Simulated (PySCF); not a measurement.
# C2H4 (ethylene): M06-L/def2-TZVP

Aim: the vertical singlet–triplet gap of C2H4 (ethylene) at M06-L/def2-TZVP, from 2 runs. The job is set up through a Python script.

The results are computed with PySCF 2.14.0.

1 further run of the same task is left out (set aside as unsound or not needed).

## (1) The system as given

C2H4: 6 atoms, total charge 0, spin state singlet. As SMILES, `C=C`. The shape is that of a GFN2-xTB optimisation.

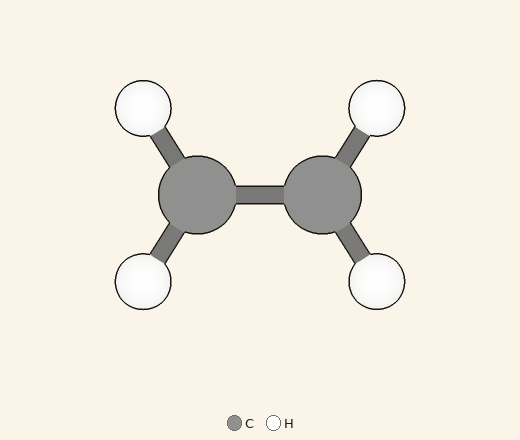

The structure, seen from a chosen angle (carbon grey, hydrogen white).

## (2) The energy at M06-L/def2-TZVP

Contents of mol.xyz:

```xyz
6
C2H4
C     -0.086880    -0.636790    -0.142220
C      0.086650     0.636720     0.142160
H      0.031180    -1.409010     0.600400
H     -0.356240    -0.969850    -1.131230
H     -0.029250     1.409080    -0.600620
H      0.354540     0.969850     1.131520
```

Contents of job.py:

```python
# C=C
from pyscf import gto, dft

molecule = gto.M(
    atom='mol.xyz',
    charge=0,
    max_memory=1860,
    verbose=4,
    basis='def2-tzvp',
    spin=0,
)

mf = dft.RKS(molecule)
mf.xc = 'm06-l'
mf.conv_tol = 1e-10
mf.grids.level = 5
mf.kernel()
if not mf.converged:
    mf = mf.newton().run(mf.mo_coeff, mf.mo_occ)

e_tot = mf.e_tot
print('E = %.10f Eh' % e_tot)
```

On the command line:

```bash
$ OMP_NUM_THREADS=1 python job.py
```

What it wrote:

```text
PySCF version 2.14.0

[INPUT] num. atoms = 6
[INPUT] num. electrons = 16
[INPUT] charge = 0
[INPUT] spin (= nelec alpha-beta = 2S) = 0
[INPUT] symmetry False subgroup None
[INPUT] Mole.unit = angstrom
[INPUT] Symbol           X                Y                Z      unit          X                Y                Z       unit  Magmom
[INPUT]  1 C     -0.086880000000  -0.636790000000  -0.142220000000 AA   -0.164179405702  -1.203358698862  -0.268756849436 Bohr   0.0
[INPUT]  2 C      0.086650000000   0.636720000000   0.142160000000 AA    0.163744768694   1.203226418033   0.268643465868 Bohr   0.0
[INPUT]  3 H      0.031180000000  -1.409010000000   0.600400000000 AA    0.058921660564  -2.662643006773   1.134591565189 Bohr   0.0
[INPUT]  4 H     -0.356240000000  -0.969850000000  -1.131230000000 AA   -0.673196034615  -1.832750881909  -2.137714883892 Bohr   0.0
[INPUT]  5 H     -0.029250000000   1.409080000000  -0.600620000000 AA   -0.055274489144   2.662775287602  -1.135007304936 Bohr   0.0
[INPUT]  6 H      0.354540000000   0.969850000000   1.131520000000 AA    0.669983500203   1.832750881909   2.138262904468 Bohr   0.0

nuclear repulsion = 33.6658494025897
number of shells = 38
number of NR pGTOs = 124
number of NR cGTOs = 86
basis = def2-tzvp
ecp = {}

******** <class 'pyscf.dft.rks.RKS'> ********
method = RKS
initial guess = minao
damping factor = 0
level_shift factor = 0
DIIS = <class 'pyscf.scf.diis.CDIIS'>
diis_start_cycle = 1
diis_space = 8
diis_damp = 0
SCF conv_tol = 1e-10
SCF conv_tol_grad = None
SCF max_cycles = 50
direct_scf = True
direct_scf_tol = 1e-13
XC library pyscf.dft.libxc version 7.0.0
    S. Lehtola, C. Steigemann, M. J.T. Oliveira, and M. A.L. Marques.,  SoftwareX 7, 1–5 (2018)
XC functionals = m06-l
    Y. Zhao and D. G. Truhlar.,  Theor. Chem. Acc. 120, 215 (2008)
radial grids:
    Treutler-Ahlrichs [JCP 102, 346 (1995); DOI:10.1063/1.469408] (M4) radial grids

becke partition: Becke, JCP 88, 2547 (1988); DOI:10.1063/1.454033
pruning grids: <function nwchem_prune>
grids dens level: 5
symmetrized grids: False
atomic radii adjust function: <function treutler_atomic_radii_adjust>
small_rho_cutoff = 0
Set gradient conv threshold to 1e-05
Initial guess from minao.
tot grids = 180120
init E= -78.5680856393894
  HOMO = -0.342619863996102  LUMO = -0.0967586034251013  gap/eV = 6.69023
cycle= 1 E= -78.5615651548001  delta_E= 0.00652  |g|= 0.382  |ddm|= 1.66
  HOMO = -0.167183881504805  LUMO = 0.0457508623566873  gap/eV = 5.79425
cycle= 2 E= -78.5375951598905  delta_E= 0.024  |g|= 0.497  |ddm|= 0.583
  HOMO = -0.251717523603244  LUMO = -0.0184549205792734  gap/eV = 6.34740
cycle= 3 E= -78.6020212499559  delta_E= -0.0644  |g|= 0.00995  |ddm|= 0.371
  HOMO = -0.253198033330825  LUMO = -0.0202662679250381  gap/eV = 6.33840
cycle= 4 E= -78.6020426365864  delta_E= -2.14e-05  |g|= 0.00231  |ddm|= 0.042
  HOMO = -0.253466710109191  LUMO = -0.0203830646040792  gap/eV = 6.34253
cycle= 5 E= -78.602044151916  delta_E= -1.52e-06  |g|= 0.000795  |ddm|= 0.00615
  HOMO = -0.253610933755549  LUMO = -0.0205684982940291  gap/eV = 6.34141
cycle= 6 E= -78.6020442993152  delta_E= -1.47e-07  |g|= 0.000263  |ddm|= 0.0016
  HOMO = -0.253639356756189  LUMO = -0.0205923960667391  gap/eV = 6.34153
cycle= 7 E= -78.6020442917485  delta_E= 7.57e-09  |g|= 0.000311  |ddm|= 0.000546
  HOMO = -0.253646597721051  LUMO = -0.0205980707200411  gap/eV = 6.34157
cycle= 8 E= -78.6020443182533  delta_E= -2.65e-08  |g|= 1.18e-05  |ddm|= 0.000227
  HOMO = -0.253647110339696  LUMO = -0.0205988423756551  gap/eV = 6.34157
cycle= 9 E= -78.6020443182956  delta_E= -4.23e-11  |g|= 9.36e-07  |ddm|= 3.43e-05
  HOMO = -0.253647076819242  LUMO = -0.0205987981975859  gap/eV = 6.34157
Extra cycle  E= -78.6020443182959  delta_E= -2.84e-13  |g|= 4.3e-07  |ddm|= 3.19e-06
converged SCF energy = -78.6020443182959
E = -78.6020443183 Eh
```

It took 19 s on 1 thread of Arm Neoverse V2, shared host; peak memory 0.47 GiB.

## (3) The triplet, same level

Contents of job.py:

```python
from pyscf import gto, dft

mol = gto.M(
    atom='''
C     -0.164179    -1.203359    -0.268757
C      0.163745     1.203226     0.268643
H      0.058922    -2.662643     1.134592
H     -0.673196    -1.832751    -2.137715
H     -0.055274     2.662775    -1.135007
H      0.669984     1.832751     2.138263
''',
    unit='bohr',
    charge=0,
    max_memory=1860,
    verbose=3,
    spin=2,
    basis='def2-tzvp',
)

mf = dft.UKS(mol)
mf.xc = 'm06-l'
mf.grids.level = 5
mf.conv_tol = 1e-10
mf.kernel()
if not mf.converged:
    mf = mf.newton().run(mf.mo_coeff, mf.mo_occ)

etot = mf.e_tot
print('E = %.10f Eh' % etot)
```

On the command line:

```bash
$ OMP_NUM_THREADS=1 python job.py
```

What it wrote:

```text
WARN: HOMO -0.0967585774078543 >= LUMO -0.3426198894119

WARN: HOMO -0.0213448546113355 >= LUMO -0.133460494237752

WARN: HOMO -0.0863153386564299 >= LUMO -0.196281933153905

WARN: HOMO -0.0840891175858509 >= LUMO -0.183338724593405

WARN: HOMO -0.0833340683875505 >= LUMO -0.181612876437235

WARN: HOMO -0.0833049466438425 >= LUMO -0.180999891002646

WARN: HOMO -0.0833139461076442 >= LUMO -0.18096975089232

WARN: HOMO -0.0833089920781553 >= LUMO -0.180967816511991

WARN: HOMO -0.0833092159644693 >= LUMO -0.18096827133623

WARN: HOMO -0.0833094771191938 >= LUMO -0.180968630035306

converged SCF energy = -78.435641957287  <S^2> = 2.013023  2S+1 = 3.0086695
E = -78.4356419573 Eh
```

Wall time 37 s (1 thread of Arm Neoverse V2, shared host); peak memory 0.48 GiB.

## (4) Results

At M06-L/def2-TZVP:

| quantity | value |
| --- | --- |
| singlet: total energy | -78.60204 Eh |
| singlet: dipole moment | 0.00 D |
| singlet: HOMO energy | -6.90 eV |
| singlet: LUMO energy | -0.56 eV |
| singlet: HOMO–LUMO gap | 6.34 eV |
| triplet: total energy | -78.43564 Eh |
| triplet: dipole moment | 0.00 D |
| triplet: HOMO energy (highest over α and β) | -2.27 eV |
| triplet: ⟨S²⟩ | 2.013 |
| vertical energy of the triplet above the singlet | 4.528 eV |

What this shows: At this shape the triplet lies 4.53 eV (437 kJ/mol) above the singlet.
